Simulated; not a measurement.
**Run report: MnCuO₂, geometry relaxation (part 1 of 3)**

MnCuO₂ (C2/m, 4 atoms in the cell), computed with DFT, PBE, plane waves, PAW, Ueff = 3.9 eV on Mn d; Ueff = 4 eV on Cu d, spin-polarised.

The structure derives from a Materials Project entry.

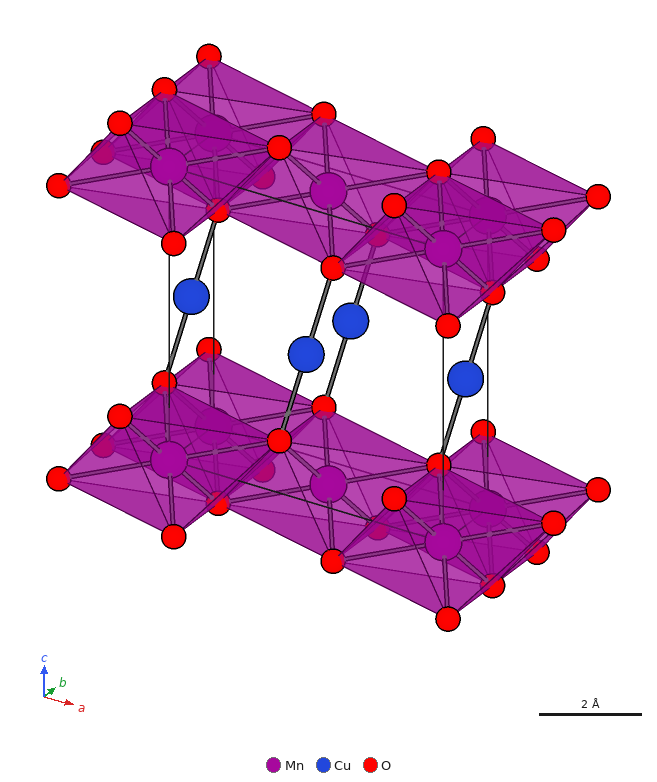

Fig. 1: The structure as given in the input (polyhedral view of the cell 2 times as large as that of the calculation, set on its symmetry axes, seen slightly off an axis; polyhedra are completed across the faces of the cell).

## The input
```yaml
crystal:
  lattice:
    - [2.8876733576, -1.4743438538, 0.042777091]
    - [2.8876733576, 1.4743438538, 0.042777091]
    - [-1.3786619387, 0.0, 5.7529143089]
  atoms:
    - { symbol: Mn, position: [0.0, 0.0, 0.0], spin: 3.82 }
    - { symbol: Cu, position: [0.5, 0.5, 0.5], spin: 0.05 }
    - { symbol: O, position: [0.5980454171, 0.5980454171, 0.8223659949] }
    - { symbol: O, position: [0.4019545829, 0.4019545829, 0.1776340051] }
basis:
  ecutwfc: 300
  ecutrho_ratio: 4
kpoints:
  mp_grid: { grid: [6, 6, 4] }
hamiltonian:
  xc: pbe
  hubbard:
    sites:
      - { species: Mn, l: d, u_eff: 3.9, starting_ns: start.occupation_matrices }
      - { species: Cu, l: d, u_eff: 4.0, starting_ns: start.occupation_matrices }
    ns_hold: { iters: 6 }
scf:
  occupations: { method: gaussian, width: 0.05 }
  lower_state_search: "off"
output:
  forces: true
  stress: true
  eigenvalues: true
  populations: true
magnetization:
  spin_polarized: true
relax:
  f_tol: 0.01
  max_steps: 40
  cell: { stress_tol: 0.1, fix: [volume] }
```

Launch command:
```bash
dft run input.yaml --threads 2 --pin off --max-ram 5120MiB --backend cpu --events-out ev --progress --plain --runs-dir out
```

## Log
```
Warning: basis.ecutwfc = 300 eV is below the records' recommended 420 eV, and the density's cutoff is lower with it unless basis.ecutrho_ratio is high enough to keep the records' density cutoff: compare with a run at a higher cutoff
Warning: basis.ecutrho_ratio = 4 (ecutrho = 1200 eV) is below the records' recommended 1680 eV
Mn: projections on atomic orbitals take those of the free atom [Ne] 3s2 3p6 3d5 4s2, of charge +0.00 (hamiltonian.pseudopotentials.projection_atoms); the dataset's partial waves leave at most 9.0e-7 of an orbital's norm unspanned inside its sphere
Cu: projections on atomic orbitals take those of the free atom [Ne] 3s2 3p6 3d10 4s1, of charge +0.00 (hamiltonian.pseudopotentials.projection_atoms); the dataset's partial waves leave at most 2.0e-6 of an orbital's norm unspanned inside its sphere
O: projections on atomic orbitals take those of the free atom [He] 2s2 2p4, of charge +0.00 (hamiltonian.pseudopotentials.projection_atoms); the dataset's partial waves leave at most 1.9e-8 of an orbital's norm unspanned inside its sphere
hamiltonian.hubbard.sites[].starting_ns: atoms 0, 1 take their starting occupation matrices from start.occupation_matrices, whose run converged (SHA-256 )
Engine: dft, aarch64-unknown-linux-gnu
Pseudopotentials: kind: paw
Pseudopotential: Mn, paw, valence charge 15, recommended cutoff 420 eV (normal), Mn.paw
Pseudopotential: Cu, paw, valence charge 19, recommended cutoff 420 eV (normal), Cu.paw
Pseudopotential: O, paw, valence charge 6, recommended cutoff 420 eV (normal), O.paw
Functional definition: PBE
  parameter kappa = 0.804
  parameter beta = 0.06672455060314922
  exchange = pbe_x(kappa = kappa, mu = beta*pi^2/3)
  correlation = pbe_c(beta = beta)
Crystal: 4 atoms, lattice volume = 49.159 Å³
Basis set: ecut = 300 eV, 599 PW (Γ), exchange–correlation on 40×40×72 points (8 copies of the dense FFT grid, shifted against one another)
Bands: 30, of which v1, the nominal top of the filled ones, is band 23 counted from 1 (22 counted from 0)
Symmetry: 4 space group operations
Space group: C2/m (ITA 12), of the structure as read, at distance tolerance 3.7e-5 Å
Magnetic group: BNS 12.58 (UNI 65), of the structure as read, at distance tolerance 3.7e-5 Å
k-points: 47 of 144
Non-local potential: Mn, projectors of the file, l = 0: 3, l = 1: 2, l = 2: 3, l = 3: 1
Non-local potential: Cu, projectors of the file, l = 0: 3, l = 1: 2, l = 2: 3, l = 3: 1
Non-local potential: O, projectors of the file, l = 0: 2, l = 1: 2, l = 2: 1
PAW form: soft (Blöchl's): semilocal exchange-correlation on the pseudo side does not see the compensation charge
PAW one-centre angular grid: Mn, 590 points (default); XC on 64 Gauss nodes
PAW one-centre angular grid: Cu, 590 points (default); XC on 64 Gauss nodes
PAW one-centre angular grid: O, 110 points (default); XC on 64 Gauss nodes
Initial density: superposition of atomic densities (chi_scale 0.1, normalization cell, long waves kept (reshape's long-wave potential 0.21 eV rms))
Starting moments: Σ|m| = 3.87 μB on 2 of 4 sites
Initial wavefunctions: pseudopotential atomic-orbital guess
Functional: x = pbe(κ = 0.804, μ = 0.2195149727645171), c = pbe(β = 0.06672455060314922)
SCF iter   1: F=—  HF=-11655.872345 eV  |F-HF|=—  |Δ(HF+E_count)|=         —  Δρ=8.96e-2 (↑8.96e-2 ↓5.59e-2)  dr2=7.93e0  dr2_m=3.98e-1  M=4.000 μB ∫|m|=4.168 μB  β_m=0.30  ethr=3.10e-3  ⟨swp⟩=4.3  Hψ=9380  notcnv=0
preconditioner: auto → Resta (q_TF=auto, 2.698 Å⁻¹)  ε∞=8.1  [insulator: Δε(μ)=0.096 eV  Ē_g=10.850 eV  σ=0.050 eV  W_gap=0.73  n_scr=18 (ndim 8)  ℏωp=29.0 eV  f_vac=0.007  D(μ)=0.30/eV (n_scr^D=0)  ε∞_Penn≈8.1]
spin=Collinear: Resta preconditioning applied to the charge; magnetization (m = ρ↑ − ρ↓) channel mixes plain (no charge-response kernel on spin).
SCF iter   2: F=—  HF=-11654.932667 eV  |F-HF|=—  |Δ(HF+E_count)|=   9.40e-1  Δρ=3.67e-2 (↑3.67e-2 ↓2.45e-2)  dr2=3.81e-1  dr2_m=2.54e-1  M=4.000 μB ∫|m|=4.236 μB  β_m=0.30  ethr=3.10e-3  ⟨swp⟩=2.6  Hψ=5887  notcnv=0  defer=148
SCF iter   3: F=—  HF=-11655.072536 eV  |F-HF|=—  |Δ(HF+E_count)|=   1.40e-1  Δρ=2.66e-2 (↑2.66e-2 ↓1.77e-2)  dr2=1.97e-1  dr2_m=1.34e-1  M=4.000 μB ∫|m|=4.254 μB  β_m=0.30  ethr=8.29e-4  ⟨swp⟩=2.0  Hψ=3516  notcnv=0  defer=150
SCF iter   4: F=—  HF=-11655.158713 eV  |F-HF|=—  |Δ(HF+E_count)|=   8.62e-2  Δρ=1.33e-2 (↑1.33e-2 ↓1.27e-2)  dr2=2.07e-2  dr2_m=7.01e-2  M=4.000 μB ∫|m|=4.271 μB  β_m=0.30  ethr=4.28e-4  ⟨swp⟩=2.2  Hψ=4904  notcnv=0  defer=153
SCF iter   5: F=—  HF=-11655.206790 eV  |F-HF|=—  |Δ(HF+E_count)|=   4.81e-2  Δρ=1.02e-2 (↑8.38e-3 ↓1.02e-2)  dr2=9.14e-3  dr2_m=3.61e-2  M=4.000 μB ∫|m|=4.279 μB  β_m=1.00  ethr=4.50e-5  ⟨swp⟩=2.3  Hψ=5463  notcnv=0  defer=155
SCF iter   6: F=—  HF=-11655.229125 eV  |F-HF|=—  |Δ(HF+E_count)|=   2.23e-2  Δρ=1.21e-3 (↑8.89e-4 ↓1.21e-3)  dr2=7.07e-4  dr2_m=1.88e-4  M=4.000 μB ∫|m|=4.297 μB  β_m=1.00  ethr=1.99e-5  ⟨swp⟩=2.0  Hψ=5301  notcnv=0  defer=155
SCF iter   7: F=—  HF=-11655.241787 eV  |F-HF|=—  |Δ(HF+E_count)|=   1.27e-2  Δρ=6.91e-4 (↑6.91e-4 ↓6.42e-4)  dr2=3.87e-4  dr2_m=9.44e-6  M=4.000 μB ∫|m|=4.301 μB  β_m=0.30  ethr=1.54e-6  ⟨swp⟩=2.3  Hψ=4976  notcnv=0  defer=155
Mixer restart at iter 7: flushing history
spin-set hold released at iteration 7 (site moments contracting): the magnetisation degrees of freedom join the quasi-Newton model from the next iteration; the mixer history was flushed
SCF iter   8: F=—  HF=-11655.247933 eV  |F-HF|=—  |Δ(HF+E_count)|=         —  Δρ=5.41e-4 (↑5.41e-4 ↓5.16e-4)  dr2=2.72e-4  dr2_m=8.75e-6  M=4.000 μB ∫|m|=4.302 μB  β_m=0.30  ethr=8.42e-7  ⟨swp⟩=2.0  Hψ=2783  notcnv=0  defer=155
SCF iter   9: F=—  HF=-11655.250973 eV  |F-HF|=—  |Δ(HF+E_count)|=   3.04e-3  Δρ=4.06e-4 (↑4.03e-4 ↓4.06e-4)  dr2=1.78e-4  dr2_m=7.06e-6  M=4.000 μB ∫|m|=4.302 μB  β_m=0.65  ethr=5.92e-7  ⟨swp⟩=1.5  Hψ=2708  notcnv=0  defer=155
SCF iter  10: F=—  HF=-11655.253952 eV  |F-HF|=—  |Δ(HF+E_count)|=   2.98e-3  Δρ=1.02e-4 (↑1.02e-4 ↓8.13e-5)  dr2=1.98e-5  dr2_m=1.92e-6  M=4.000 μB ∫|m|=4.303 μB  β_m=0.82  ethr=3.87e-7  ⟨swp⟩=2.0  Hψ=4805  notcnv=0  defer=155
SCF iter  11: F=—  HF=-11655.253953 eV  |F-HF|=—  |Δ(HF+E_count)|=   1.57e-6  Δρ=5.59e-5 (↑5.59e-5 ↓5.53e-5)  dr2=6.12e-6  dr2_m=2.43e-7  M=4.000 μB ∫|m|=4.303 μB  β_m=0.91  ethr=4.30e-8  ⟨swp⟩=2.1  Hψ=3855  notcnv=0  defer=155
SCF iter  12: F=—  HF=-11655.253955 eV  |F-HF|=—  |Δ(HF+E_count)|=   2.19e-6  Δρ=9.13e-5 (↑9.13e-5 ↓4.11e-5)  dr2=7.48e-6  dr2_m=4.24e-7  M=4.000 μB ∫|m|=4.303 μB  β_m=0.76  ethr=1.33e-8  ⟨swp⟩=2.0  Hψ=4351  notcnv=0  defer=155
SCF iter  13: F=—  HF=-11655.253955 eV  |F-HF|=—  |Δ(HF+E_count)|=   7.70e-7  Δρ=2.27e-5 (↑2.00e-5 ↓2.27e-5)  dr2=6.37e-7  dr2_m=1.94e-8  M=4.000 μB ∫|m|=4.302 μB  β_m=0.82  ethr=1.33e-8  ⟨swp⟩=2.1  Hψ=4030  notcnv=0  defer=155
SCF iter  14: F=—  HF=-11655.253955 eV  |F-HF|=—  |Δ(HF+E_count)|=   1.55e-7  Δρ=2.94e-5 (↑2.94e-5 ↓2.54e-5)  dr2=8.20e-7  dr2_m=4.01e-9  M=4.000 μB ∫|m|=4.302 μB  β_m=0.58  ethr=1.38e-9  ⟨swp⟩=2.0  Hψ=4825  notcnv=0  defer=155
SCF iter  15: F=-11655.253955 eV  HF=-11655.253955 eV  |F-HF|=2.57e-9  |Δ(HF+E_count)|=   1.88e-7  Δρ=5.81e-6 (↑5.81e-6 ↓4.03e-6)  dr2=2.26e-8  dr2_m=1.65e-9  M=4.000 μB ∫|m|=4.302 μB  ethr=2.17e-10  ⟨swp⟩=6.7  Hψ=10936  notcnv=0
SCF 1 converged in 15 iterations: F = -11655.253955 eV  dr2 = 2.26e-8
  greatest PAW one-centre occupation: 1.002 electrons in one spin orbital (limit 2), on the Mn atom at site 0 (counted from 0), in its partial waves of l = 1
relax step   1: F+E_penalty+E_count = -11655.25395466 eV  Δ(F+E_penalty+E_count) = +0.000e0 eV  max|allowed force component| = 1.902e-2 eV/Å  Δτ_max = 0.0000 Å  P = -0.287 GPa  Ω = 49.159 Å³  fix = [volume]  reactions: volume -0.287 GPa  (15 SCF iters, dr2 threshold 1.00e-7 eV, accepted)
Basis set: ecut = 300 eV, 603 PW (Γ), exchange–correlation on 40×40×72 points (8 copies of the dense FFT grid, shifted against one another)
Initial density: handed on by an earlier stage of this run
Starting moments: Σ|m| = 3.87 μB on 2 of 4 sites; this step starts from the density that it was given
Initial wavefunctions: those handed on with the density
iter 1 solved again at ethr=3.14e-7 eV; its pass at ethr=3.10e-3 eV (dr2=1.44e-4 eV) is discarded
SCF iter   1: F=—  HF=-11655.254534 eV  |F-HF|=—  |Δ(HF+E_count)|=         —  Δρ=6.98e-4 (↑6.98e-4 ↓4.53e-4)  dr2=1.42e-4  dr2_m=4.58e-5  M=4.000 μB ∫|m|=4.302 μB  β_m=0.30  ethr=3.14e-7  ⟨swp⟩=2.1  Hψ=12433  notcnv=0
preconditioner: auto → Resta (q_TF=auto, 2.698 Å⁻¹)  ε∞=7.5  [insulator: Δε(μ)=0.416 eV  Ē_g=11.348 eV  σ=0.050 eV  W_gap=1.00  n_scr=18 (ndim 8)  ℏωp=29.0 eV  f_vac=0.052  D(μ)=0.00/eV (n_scr^D=0)  ε∞_Penn≈7.5]
spin=Collinear: Resta preconditioning applied to the charge; magnetization (m = ρ↑ − ρ↓) channel mixes plain (no charge-response kernel on spin).
SCF iter   2: F=—  HF=-11655.254567 eV  |F-HF|=—  |Δ(HF+E_count)|=   3.30e-5  Δρ=4.97e-4 (↑4.97e-4 ↓3.17e-4)  dr2=6.29e-5  dr2_m=2.46e-5  M=4.000 μB ∫|m|=4.302 μB  β_m=0.61  ethr=3.08e-7  ⟨swp⟩=1.0  Hψ=2820  notcnv=0
SCF iter   3: F=—  HF=-11655.254621 eV  |F-HF|=—  |Δ(HF+E_count)|=   5.42e-5  Δρ=2.05e-4 (↑2.05e-4 ↓1.56e-4)  dr2=4.32e-5  dr2_m=1.31e-6  M=4.000 μB ∫|m|=4.302 μB  β_m=0.49  ethr=1.37e-7  ⟨swp⟩=2.0  Hψ=4315  notcnv=0
SCF iter   4: F=—  HF=-11655.254615 eV  |F-HF|=—  |Δ(HF+E_count)|=   6.75e-6  Δρ=3.61e-5 (↑3.14e-5 ↓3.61e-5)  dr2=1.56e-6  dr2_m=7.64e-8  M=4.000 μB ∫|m|=4.302 μB  β_m=0.62  ethr=9.38e-8  ⟨swp⟩=2.0  Hψ=3628  notcnv=0
SCF iter   5: F=—  HF=-11655.254615 eV  |F-HF|=—  |Δ(HF+E_count)|=   3.30e-7  Δρ=2.31e-5 (↑2.31e-5 ↓1.88e-5)  dr2=7.02e-7  dr2_m=1.32e-8  M=4.000 μB ∫|m|=4.302 μB  β_m=0.59  ethr=3.40e-9  ⟨swp⟩=2.2  Hψ=4195  notcnv=0
SCF iter   6: F=—  HF=-11655.254615 eV  |F-HF|=—  |Δ(HF+E_count)|=   3.92e-8  Δρ=6.62e-6 (↑6.62e-6 ↓5.78e-6)  dr2=5.26e-8  dr2_m=2.38e-9  M=4.000 μB ∫|m|=4.302 μB  β_m=0.73  ethr=1.53e-9  ⟨swp⟩=2.1  Hψ=3942  notcnv=0
SCF iter   7: F=—  HF=-11655.254615 eV  |F-HF|=—  |Δ(HF+E_count)|=   2.63e-8  Δρ=2.70e-6 (↑2.70e-6 ↓2.57e-6)  dr2=9.71e-9  dr2_m=2.82e-10  M=4.000 μB ∫|m|=4.302 μB  β_m=0.73  ethr=1.14e-10  ⟨swp⟩=1.9  Hψ=7604  notcnv=0
Mixer restart at iter 7: flushing history
SCF iter   8: F=—  HF=-11655.254615 eV  |F-HF|=—  |Δ(HF+E_count)|=         —  Δρ=2.57e-6 (↑2.57e-6 ↓2.43e-6)  dr2=9.19e-9  dr2_m=2.74e-10  M=4.000 μB ∫|m|=4.302 μB  β_m=0.73  ethr=2.11e-11  ⟨swp⟩=1.0  Hψ=2820  notcnv=0
SCF iter   9: F=—  HF=-11655.254654 eV  |F-HF|=—  |Δ(HF+E_count)|=   3.86e-5  Δρ=7.41e-5 (↑7.41e-5 ↓1.39e-5)  dr2=5.47e-7  dr2_m=7.58e-7  M=4.000 μB ∫|m|=4.302 μB  β_m=0.50  ethr=2.00e-11  ⟨swp⟩=3.1  Hψ=6575  notcnv=0
SCF iter  10: F=—  HF=-11655.254663 eV  |F-HF|=—  |Δ(HF+E_count)|=   8.83e-6  Δρ=5.37e-5 (↑5.37e-5 ↓1.42e-5)  dr2=3.64e-7  dr2_m=4.04e-7  M=4.000 μB ∫|m|=4.302 μB  β_m=0.93  ethr=2.00e-11  ⟨swp⟩=1.0  Hψ=9437  notcnv=0
SCF iter  11: F=—  HF=-11655.254667 eV  |F-HF|=—  |Δ(HF+E_count)|=   4.45e-6  Δρ=7.43e-5 (↑7.43e-5 ↓6.39e-5)  dr2=5.46e-6  dr2_m=3.61e-8  M=4.000 μB ∫|m|=4.302 μB  β_m=0.64  ethr=2.00e-11  ⟨swp⟩=5.0  Hψ=11266  notcnv=0  recentre
SCF iter  12: F=-11655.254666 eV  HF=-11655.254666 eV  |F-HF|=2.43e-9  |Δ(HF+E_count)|=   1.34e-6  Δρ=3.75e-6 (↑3.75e-6 ↓3.17e-6)  dr2=9.12e-9  dr2_m=1.47e-9  M=4.000 μB ∫|m|=4.302 μB  ethr=2.00e-11  ⟨swp⟩=1.0  Hψ=10103  notcnv=0
SCF 2 converged in 12 iterations: F = -11655.254666 eV  dr2 = 9.12e-9
relax step   2: F+E_penalty+E_count = -11655.25466576 eV  Δ(F+E_penalty+E_count) = -7.111e-4 eV  max|allowed force component| = 3.014e-2 eV/Å  Δτ_max = 0.0067 Å  P = -0.506 GPa  Ω = 49.159 Å³  energy of the carried Pulay correction = +3.141e-15 eV  fix = [volume]  reactions: volume -0.506 GPa  (12 SCF iters, dr2 threshold 4.00e-7 eV, accepted)
[... from here on the SCF iterations and repeated set-up lines of each step are left out, up to the last step ...]
SCF 3 converged in 10 iterations: F = -11655.254775 eV  dr2 = 5.23e-8
relax step   3: F+E_penalty+E_count = -11655.25477535 eV  Δ(F+E_penalty+E_count) = -1.096e-4 eV  max|allowed force component| = 1.872e-2 eV/Å  Δτ_max = 0.0014 Å  P = -0.426 GPa  Ω = 49.159 Å³  fix = [volume]  reactions: volume -0.426 GPa  (10 SCF iters, dr2 threshold 2.35e-7 eV, accepted)
SCF 4 converged in 10 iterations: F = -11655.254813 eV  dr2 = 2.20e-8
relax step   4: F+E_penalty+E_count = -11655.25481335 eV  Δ(F+E_penalty+E_count) = -3.800e-5 eV  max|allowed force component| = 1.113e-2 eV/Å  Δτ_max = 0.0005 Å  P = -0.389 GPa  Ω = 49.159 Å³  energy of the carried Pulay correction = +3.141e-15 eV  fix = [volume]  reactions: volume -0.389 GPa  (10 SCF iters, dr2 threshold 1.01e-7 eV, accepted)
SCF 5 converged in 13 iterations: F = -11655.254844 eV  dr2 = 3.73e-10
relax step   5: F+E_penalty+E_count = -11655.25484417 eV  Δ(F+E_penalty+E_count) = -3.081e-5 eV  max|allowed force component| = 3.978e-3 eV/Å  Δτ_max = 0.0016 Å  P = -0.353 GPa  Ω = 49.159 Å³  energy of the carried Pulay correction = -4.712e-15 eV  fix = [volume]  reactions: volume -0.353 GPa  (13 SCF iters, dr2 threshold 7.74e-9 eV, accepted)
SCF 6 converged in 11 iterations: F = -11655.252841 eV  dr2 = 1.13e-10
relax step   6: F+E_penalty+E_count = -11655.25284079 eV  Δ(F+E_penalty+E_count) = +2.003e-3 eV  max|allowed force component| = 2.448e-3 eV/Å  Δτ_max = 0.0000 Å  P = -0.341 GPa  Ω = 49.159 Å³  fix = [volume]  reactions: volume -0.341 GPa  stress off target by 6.63e-1 GPa on what of the cell is left free  SCF on the basis re-selected at this cell (its energy is not comparable with the rows above)  (11 SCF iters)
SCF 7 converged in 10 iterations: F = -11655.252135 eV  dr2 = 2.52e-7
relax step   7: F+E_penalty+E_count = -11655.25213503 eV  Δ(F+E_penalty+E_count) = +7.058e-4 eV  max|allowed force component| = 8.223e-3 eV/Å  Δτ_max = 0.0025 Å  P = -0.249 GPa  Ω = 49.159 Å³  energy of the carried Pulay correction = -9.717e-4 eV  fix = [volume]  reactions: volume -0.249 GPa  (10 SCF iters, dr2 threshold 4.00e-7 eV, accepted)
SCF 8 converged in 13 iterations: F = -11655.257812 eV  dr2 = 3.89e-11
relax step   8: F+E_penalty+E_count = -11655.25781250 eV  Δ(F+E_penalty+E_count) = -5.677e-3 eV  max|allowed force component| = 9.758e-3 eV/Å  Δτ_max = 0.0000 Å  P = -0.267 GPa  Ω = 49.159 Å³  fix = [volume]  reactions: volume -0.267 GPa  stress off target by 4.38e-1 GPa on what of the cell is left free  SCF on the basis re-selected at this cell (its energy is not comparable with the rows above)  (13 SCF iters)
SCF 9 converged in 10 iterations: F = -11655.257218 eV  dr2 = 1.48e-7
relax step   9: F+E_penalty+E_count = -11655.25721814 eV  Δ(F+E_penalty+E_count) = +5.944e-4 eV  max|allowed force component| = 1.239e-3 eV/Å  Δτ_max = 0.0009 Å  P = -0.190 GPa  Ω = 49.159 Å³  energy of the carried Pulay correction = -7.122e-4 eV  fix = [volume]  reactions: volume -0.190 GPa  (10 SCF iters, dr2 threshold 4.00e-7 eV, accepted)
SCF 10 converged in 12 iterations: F = -11655.254495 eV  dr2 = 8.05e-11
relax step  10: F+E_penalty+E_count = -11655.25449507 eV  Δ(F+E_penalty+E_count) = +2.723e-3 eV  max|allowed force component| = 2.225e-3 eV/Å  Δτ_max = 0.0000 Å  P = -0.172 GPa  Ω = 49.159 Å³  fix = [volume]  reactions: volume -0.172 GPa  stress off target by 2.35e-1 GPa on what of the cell is left free  SCF on the basis re-selected at this cell (its energy is not comparable with the rows above)  (12 SCF iters)
SCF 11 converged in 10 iterations: F = -11655.254127 eV  dr2 = 2.87e-8
relax step  11: F+E_penalty+E_count = -11655.25412658 eV  Δ(F+E_penalty+E_count) = +3.685e-4 eV  max|allowed force component| = 3.850e-4 eV/Å  Δτ_max = 0.0007 Å  P = -0.125 GPa  Ω = 49.159 Å³  energy of the carried Pulay correction = -4.100e-4 eV  fix = [volume]  reactions: volume -0.125 GPa  (10 SCF iters, dr2 threshold 1.38e-7 eV, accepted)
SCF 12 converged in 12 iterations: F = -11655.254617 eV  dr2 = 7.71e-11
relax step  12: F+E_penalty+E_count = -11655.25461730 eV  Δ(F+E_penalty+E_count) = -4.907e-4 eV  max|allowed force component| = 9.833e-4 eV/Å  Δτ_max = 0.0000 Å  P = -0.115 GPa  Ω = 49.159 Å³  fix = [volume]  reactions: volume -0.115 GPa  stress off target by 1.22e-1 GPa on what of the cell is left free  SCF on the basis re-selected at this cell (its energy is not comparable with the rows above)  (12 SCF iters)
SCF 13 converged in 10 iterations: F = -11655.254446 eV  dr2 = 3.05e-9
relax step  13: F+E_penalty+E_count = -11655.25444609 eV  Δ(F+E_penalty+E_count) = +1.712e-4 eV  max|allowed force component| = 1.642e-4 eV/Å  Δτ_max = 0.0003 Å  P = -0.087 GPa  Ω = 49.159 Å³  energy of the carried Pulay correction = -1.831e-4 eV  fix = [volume]  reactions: volume -0.087 GPa  (10 SCF iters, dr2 threshold 3.69e-8 eV, accepted)
iter 1 solved again at ethr=5.34e-8 eV; its pass at ethr=3.10e-3 eV (dr2=2.45e-5 eV) is discarded
```

Cost: the run behind this (4 atoms in its input) took 61 s (wall time) on 2 threads of Arm Neoverse V1, with a peak memory of 0.42 GiB. The host was shared with other jobs. The program was a development build.
